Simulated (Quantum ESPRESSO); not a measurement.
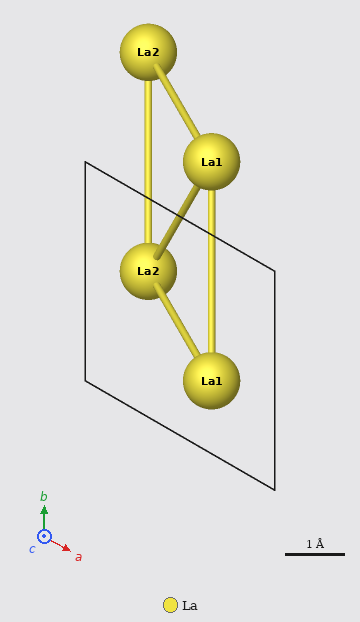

The structure (ball-and-stick view of the cell of the calculation, repeated 1 × 2 × 1, along the c axis; atoms are numbered from 1 in the order of the input).

# Relaxation of cell and atoms of La (part 1 of 2)

- system: La (2 atoms in the cell)
- method: Kohn-Sham DFT of a periodic cell, PBE with D3(BJ), PseudoDojo 0.4.1 SR PBE standard, no spin polarisation (Quantum ESPRESSO 7.5)

The structure derives from an entry of the Crystallography Open Database.

Output
```
This program is part of the open-source Quantum ESPRESSO suite
     for quantum simulation of materials; please cite
         "P. Giannozzi et al., J. Phys.:Condens. Matter 21 395502 (2009);
         "P. Giannozzi et al., J. Phys.:Condens. Matter 29 465901 (2017);
         "P. Giannozzi et al., J. Chem. Phys. 152 154105 (2020);
          URL
     in publications or presentations arising from this work. More details at

     Message from routine setup:
     using ibrav=0 with symmetry is DISCOURAGED, use correct ibrav instead

     G-vector sticks info
     --------------------
     sticks:   dense  smooth     PW     G-vecs:    dense   smooth      PW
     Sum        1519    1519    433                77675    77675   11537

     Using Slab Decomposition

     bravais-lattice index     =            0
     lattice parameter (alat)  =       7.0865  a.u.
     unit-cell volume          =     498.8597 (a.u.)^3
     number of atoms/cell      =            2
     number of atomic types    =            1
     number of electrons       =        22.00
     number of Kohn-Sham states=           18
     kinetic-energy cutoff     =     110.0000  Ry
     charge density cutoff     =     440.0000  Ry
     scf convergence threshold =      4.0E-10
     mixing beta               =       0.5000
     number of iterations used =            8  plain     mixing
     energy convergence thresh.=      1.0E-05
     force convergence thresh. =      4.0E-04
     press convergence thresh. =      3.0E-01
     Exchange-correlation= PBE
                           (   1   4   3   4   0   0   0)
     nstep                     =           40

     celldm(1)=   7.086473  celldm(2)=   0.000000  celldm(3)=   0.000000
     celldm(4)=   0.000000  celldm(5)=   0.000000  celldm(6)=   0.000000

     crystal axes: (cart. coord. in units of alat)
               a(1) = (   1.000000   0.000000   0.000000 )
               a(2) = (  -0.500000   0.866025   0.000000 )
               a(3) = (   0.000000   0.000000   1.618667 )

     reciprocal axes: (cart. coord. in units 2 pi/alat)
               b(1) = (  1.000000  0.577350 -0.000000 )
               b(2) = (  0.000000  1.154701  0.000000 )
               b(3) = (  0.000000 -0.000000  0.617792 )

     PseudoPot. # 1 for La read from file:
     La.upf
     Pseudo is Norm-conserving + core correction, Zval = 11.0
     Generated using ONCVPSP code by D. R. Hamann
     Using radial grid of 1812 points,  8 beta functions with:
                l(1) =   0
                l(2) =   0
                l(3) =   1
                l(4) =   1
                l(5) =   2
                l(6) =   2
                l(7) =   3
                l(8) =   3

     atomic species   valence    mass     pseudopotential
     La               11.00   138.90550     La( 1.00)

     24 Sym. Ops., with inversion, found (12 have fractional translation)

   Cartesian axes

     site n.     atom                  positions (alat units)
         1        La     tau(   1) = (   0.5000000   0.2886751   1.2140000  )
         2        La     tau(   2) = (  -0.0000000   0.5773503   0.4046667  )

     --------------------------------------------
     DFT-D3 Dispersion Correction (3-body terms):
     --------------------------------------------
       Reference C6 values for interpolation:

         atom   Coordination number   C6
         La         0.000          7981.23
         La         1.937          3700.00
         La         2.917          1532.04

       Values used:

         atom   Coordination number  R0_AB[au]  C6      C8
         La        11.542            4.371   1532.04 401948.67
         La        11.542            4.371   1532.04 401948.67

         Molecular C6 ( Ry / a.u.^6 ) =      6128.16

     number of k points=    30  Fermi-Dirac smearing, width (Ry)=  0.0037
                       cart. coord. in units 2pi/alat
        k(    1) = (   0.0000000   0.0000000   0.0000000), wk =   0.0062500
        k(    2) = (   0.0000000   0.0000000   0.1235585), wk =   0.0125000
        k(    3) = (   0.0000000   0.0000000   0.2471170), wk =   0.0125000
        k(    4) = (   0.0000000   0.1443376   0.0000000), wk =   0.0375000
        k(    5) = (   0.0000000   0.1443376   0.1235585), wk =   0.0750000
        k(    6) = (   0.0000000   0.1443376   0.2471170), wk =   0.0750000
        k(    7) = (   0.0000000   0.2886751   0.0000000), wk =   0.0375000
        k(    8) = (   0.0000000   0.2886751   0.1235585), wk =   0.0750000
        k(    9) = (   0.0000000   0.2886751   0.2471170), wk =   0.0750000
        k(   10) = (   0.0000000   0.4330127   0.0000000), wk =   0.0375000
        k(   11) = (   0.0000000   0.4330127   0.1235585), wk =   0.0750000
        k(   12) = (   0.0000000   0.4330127   0.2471170), wk =   0.0750000
        k(   13) = (   0.0000000  -0.5773503   0.0000000), wk =   0.0187500
        k(   14) = (   0.0000000  -0.5773503   0.1235585), wk =   0.0375000
        k(   15) = (   0.0000000  -0.5773503   0.2471170), wk =   0.0375000
        k(   16) = (   0.1250000   0.2165064   0.0000000), wk =   0.0375000
        k(   17) = (   0.1250000   0.2165064   0.1235585), wk =   0.0750000
        k(   18) = (   0.1250000   0.2165064   0.2471170), wk =   0.0750000
        k(   19) = (   0.1250000   0.3608439   0.0000000), wk =   0.0750000
        k(   20) = (   0.1250000   0.3608439   0.1235585), wk =   0.1500000
        k(   21) = (   0.1250000   0.3608439   0.2471170), wk =   0.1500000
        k(   22) = (   0.1250000   0.5051815   0.0000000), wk =   0.0750000
        k(   23) = (   0.1250000   0.5051815   0.1235585), wk =   0.1500000
        k(   24) = (   0.1250000   0.5051815   0.2471170), wk =   0.1500000
        k(   25) = (   0.2500000   0.4330127   0.0000000), wk =   0.0375000
        k(   26) = (   0.2500000   0.4330127   0.1235585), wk =   0.0750000
        k(   27) = (   0.2500000   0.4330127   0.2471170), wk =   0.0750000
        k(   28) = (   0.2500000   0.5773503   0.0000000), wk =   0.0375000
        k(   29) = (   0.2500000   0.5773503   0.1235585), wk =   0.0750000
        k(   30) = (   0.2500000   0.5773503   0.2471170), wk =   0.0750000

     Dense  grid:    77675 G-vectors     FFT dimensions: (  48,  48,  80)

     Initial potential from superposition of free atoms

     starting charge      21.9822, renormalised to      22.0000
     Starting wfcs are   20 randomized atomic wfcs

     Self-consistent Calculation

     iteration #  1     ecut=   110.00 Ry     beta= 0.50
     Davidson diagonalization with overlap
     ethr =  1.00E-02,  avg # of iterations =  2.6

     Threshold (ethr) on eigenvalues was too large:
     Diagonalizing with lowered threshold

     Davidson diagonalization with overlap
     c_bands:  1 eigenvalues not converged
     c_bands:  5 eigenvalues not converged
     c_bands:  5 eigenvalues not converged
     c_bands:  5 eigenvalues not converged
     c_bands:  4 eigenvalues not converged
     c_bands:  2 eigenvalues not converged
     c_bands:  2 eigenvalues not converged
     c_bands:  1 eigenvalues not converged
     c_bands:  4 eigenvalues not converged
     c_bands:  2 eigenvalues not converged
     c_bands:  4 eigenvalues not converged
     c_bands:  1 eigenvalues not converged
     c_bands:  1 eigenvalues not converged
     c_bands:  3 eigenvalues not converged
     c_bands:  1 eigenvalues not converged
     c_bands:  1 eigenvalues not converged
     c_bands:  3 eigenvalues not converged
     ethr =  2.23E-05,  avg # of iterations = 30.8

     total energy              =    -140.47808473 Ry
     estimated scf accuracy    <       0.00342255 Ry

     iteration #  2     ecut=   110.00 Ry     beta= 0.50
     Davidson diagonalization with overlap
     c_bands:  1 eigenvalues not converged
     c_bands:  1 eigenvalues not converged
     c_bands:  1 eigenvalues not converged
     c_bands:  1 eigenvalues not converged
     c_bands:  2 eigenvalues not converged
     c_bands:  3 eigenvalues not converged
     c_bands:  3 eigenvalues not converged
     c_bands:  2 eigenvalues not converged
     c_bands:  2 eigenvalues not converged
     ethr =  1.56E-05,  avg # of iterations = 12.5

     total energy              =    -140.47866998 Ry
     estimated scf accuracy    <       0.00032330 Ry

     iteration #  3     ecut=   110.00 Ry     beta= 0.50
     Davidson diagonalization with overlap
     c_bands:  1 eigenvalues not converged
     c_bands:  3 eigenvalues not converged
     c_bands:  4 eigenvalues not converged
     c_bands:  2 eigenvalues not converged
     c_bands:  3 eigenvalues not converged
     c_bands:  1 eigenvalues not converged
     c_bands:  1 eigenvalues not converged
     c_bands:  1 eigenvalues not converged
     c_bands:  1 eigenvalues not converged
     c_bands:  2 eigenvalues not converged
     c_bands:  3 eigenvalues not converged
     c_bands:  1 eigenvalues not converged
     c_bands:  2 eigenvalues not converged
     c_bands:  3 eigenvalues not converged
     c_bands:  4 eigenvalues not converged
     c_bands:  4 eigenvalues not converged
     c_bands:  1 eigenvalues not converged
     c_bands:  3 eigenvalues not converged
     c_bands:  3 eigenvalues not converged
     c_bands:  2 eigenvalues not converged
     c_bands:  1 eigenvalues not converged
     c_bands:  4 eigenvalues not converged
     c_bands:  1 eigenvalues not converged
     c_bands:  2 eigenvalues not converged
     c_bands:  2 eigenvalues not converged
     c_bands:  3 eigenvalues not converged
     c_bands:  2 eigenvalues not converged
     c_bands:  3 eigenvalues not converged
     c_bands:  4 eigenvalues not converged
     ethr =  1.47E-06,  avg # of iterations = 19.9

     total energy              =    -140.47893703 Ry
     estimated scf accuracy    <       0.00006823 Ry

     iteration #  4     ecut=   110.00 Ry     beta= 0.50
     Davidson diagonalization with overlap
     c_bands:  1 eigenvalues not converged
     c_bands:  1 eigenvalues not converged
     c_bands:  1 eigenvalues not converged
     c_bands:  1 eigenvalues not converged
     c_bands:  2 eigenvalues not converged
     c_bands:  4 eigenvalues not converged
     c_bands:  1 eigenvalues not converged
     c_bands:  1 eigenvalues not converged
     c_bands:  1 eigenvalues not converged
     c_bands:  1 eigenvalues not converged
     c_bands:  2 eigenvalues not converged
     c_bands:  1 eigenvalues not converged
     c_bands:  1 eigenvalues not converged
     c_bands:  4 eigenvalues not converged
     c_bands:  3 eigenvalues not converged
     ethr =  3.10E-07,  avg # of iterations = 13.1

     total energy              =    -140.47895241 Ry
     estimated scf accuracy    <       0.00004165 Ry

     iteration #  5     ecut=   110.00 Ry     beta= 0.50
     Davidson diagonalization with overlap
     c_bands:  4 eigenvalues not converged
     c_bands:  3 eigenvalues not converged
     c_bands:  2 eigenvalues not converged
     c_bands:  1 eigenvalues not converged
     c_bands:  3 eigenvalues not converged
     ethr =  1.89E-07,  avg # of iterations =  7.0

     total energy              =    -140.47896310 Ry
     estimated scf accuracy    <       0.00000052 Ry

     iteration #  6     ecut=   110.00 Ry     beta= 0.50
     Davidson diagonalization with overlap
     c_bands:  1 eigenvalues not converged
     c_bands:  1 eigenvalues not converged
     c_bands:  1 eigenvalues not converged
     c_bands:  1 eigenvalues not converged
     c_bands:  2 eigenvalues not converged
     c_bands:  1 eigenvalues not converged
     c_bands:  1 eigenvalues not converged
     c_bands:  1 eigenvalues not converged
     c_bands:  1 eigenvalues not converged
     c_bands:  2 eigenvalues not converged
     c_bands:  1 eigenvalues not converged
     c_bands:  1 eigenvalues not converged
     c_bands:  2 eigenvalues not converged
     c_bands:  1 eigenvalues not converged
     c_bands:  2 eigenvalues not converged
     c_bands:  1 eigenvalues not converged
     ethr =  2.35E-09,  avg # of iterations = 17.8

     total energy              =    -140.47896844 Ry
     estimated scf accuracy    <       0.00000040 Ry

     iteration #  7     ecut=   110.00 Ry     beta= 0.50
     Davidson diagonalization with overlap
     c_bands:  1 eigenvalues not converged
     c_bands:  1 eigenvalues not converged
     ethr =  1.83E-09,  avg # of iterations =  4.0

     total energy              =    -140.47896840 Ry
     estimated scf accuracy    <       0.00000011 Ry

     iteration #  8     ecut=   110.00 Ry     beta= 0.50
     Davidson diagonalization with overlap
     c_bands:  1 eigenvalues not converged
     c_bands:  2 eigenvalues not converged
     c_bands:  2 eigenvalues not converged
     ethr =  4.82E-10,  avg # of iterations =  9.1

     total energy              =    -140.47896845 Ry
     estimated scf accuracy    <          1.8E-09 Ry

     iteration #  9     ecut=   110.00 Ry     beta= 0.50
     Davidson diagonalization with overlap
     c_bands:  1 eigenvalues not converged
     c_bands:  1 eigenvalues not converged
     c_bands:  1 eigenvalues not converged
     c_bands:  2 eigenvalues not converged
     c_bands:  1 eigenvalues not converged
     c_bands:  1 eigenvalues not converged
     c_bands:  2 eigenvalues not converged
     c_bands:  1 eigenvalues not converged
     ethr =  8.13E-12,  avg # of iterations = 16.8

     total energy              =    -140.47896846 Ry
     estimated scf accuracy    <          2.2E-09 Ry

     iteration # 10     ecut=   110.00 Ry     beta= 0.50
     Davidson diagonalization with overlap
     c_bands:  1 eigenvalues not converged
     c_bands:  2 eigenvalues not converged
     c_bands:  2 eigenvalues not converged
     ethr =  8.13E-12,  avg # of iterations =  3.2

     total energy              =    -140.47896846 Ry
     estimated scf accuracy    <          7.0E-10 Ry

[... 45 further cycles ...]
     iteration #  2     ecut=   110.00 Ry     beta= 0.50
     Davidson diagonalization with overlap
     ethr =  1.68E-05,  avg # of iterations =  2.2

     total energy              =    -140.47947039 Ry
     estimated scf accuracy    <       0.00036671 Ry

     iteration #  3     ecut=   110.00 Ry     beta= 0.50
     Davidson diagonalization with overlap
     c_bands:  1 eigenvalues not converged
     c_bands:  1 eigenvalues not converged
     c_bands:  1 eigenvalues not converged
     c_bands:  1 eigenvalues not converged
     c_bands:  3 eigenvalues not converged
     c_bands:  1 eigenvalues not converged
     c_bands:  1 eigenvalues not converged
     c_bands:  3 eigenvalues not converged
     c_bands:  2 eigenvalues not converged
     c_bands:  2 eigenvalues not converged
     c_bands:  2 eigenvalues not converged
     c_bands:  1 eigenvalues not converged
     c_bands:  2 eigenvalues not converged
     c_bands:  3 eigenvalues not converged
     c_bands:  2 eigenvalues not converged
     c_bands:  1 eigenvalues not converged
     c_bands:  2 eigenvalues not converged
     c_bands:  2 eigenvalues not converged
     c_bands:  1 eigenvalues not converged
     ethr =  1.67E-06,  avg # of iterations = 16.2

     total energy              =    -140.47961646 Ry
     estimated scf accuracy    <       0.00005611 Ry

     iteration #  4     ecut=   110.00 Ry     beta= 0.50
     Davidson diagonalization with overlap
     c_bands:  1 eigenvalues not converged
     c_bands:  1 eigenvalues not converged
     c_bands:  3 eigenvalues not converged
     c_bands:  1 eigenvalues not converged
     c_bands:  2 eigenvalues not converged
     c_bands:  1 eigenvalues not converged
     ethr =  2.55E-07,  avg # of iterations =  9.7

     total energy              =    -140.47963530 Ry
     estimated scf accuracy    <       0.00003528 Ry

     iteration #  5     ecut=   110.00 Ry     beta= 0.50
     Davidson diagonalization with overlap
     c_bands:  1 eigenvalues not converged
     c_bands:  3 eigenvalues not converged
     ethr =  1.60E-07,  avg # of iterations =  5.8

     total energy              =    -140.47964490 Ry
     estimated scf accuracy    <       0.00000034 Ry
```

The PBE+D3(BJ) cell relaxation behind this (2 atoms in its input) took 17 min (wall time) on one thread of Arm Neoverse V1. The command was `OMP_NUM_THREADS=1 pw.x -in pw.in > pw.out`. The host was shared with other jobs.
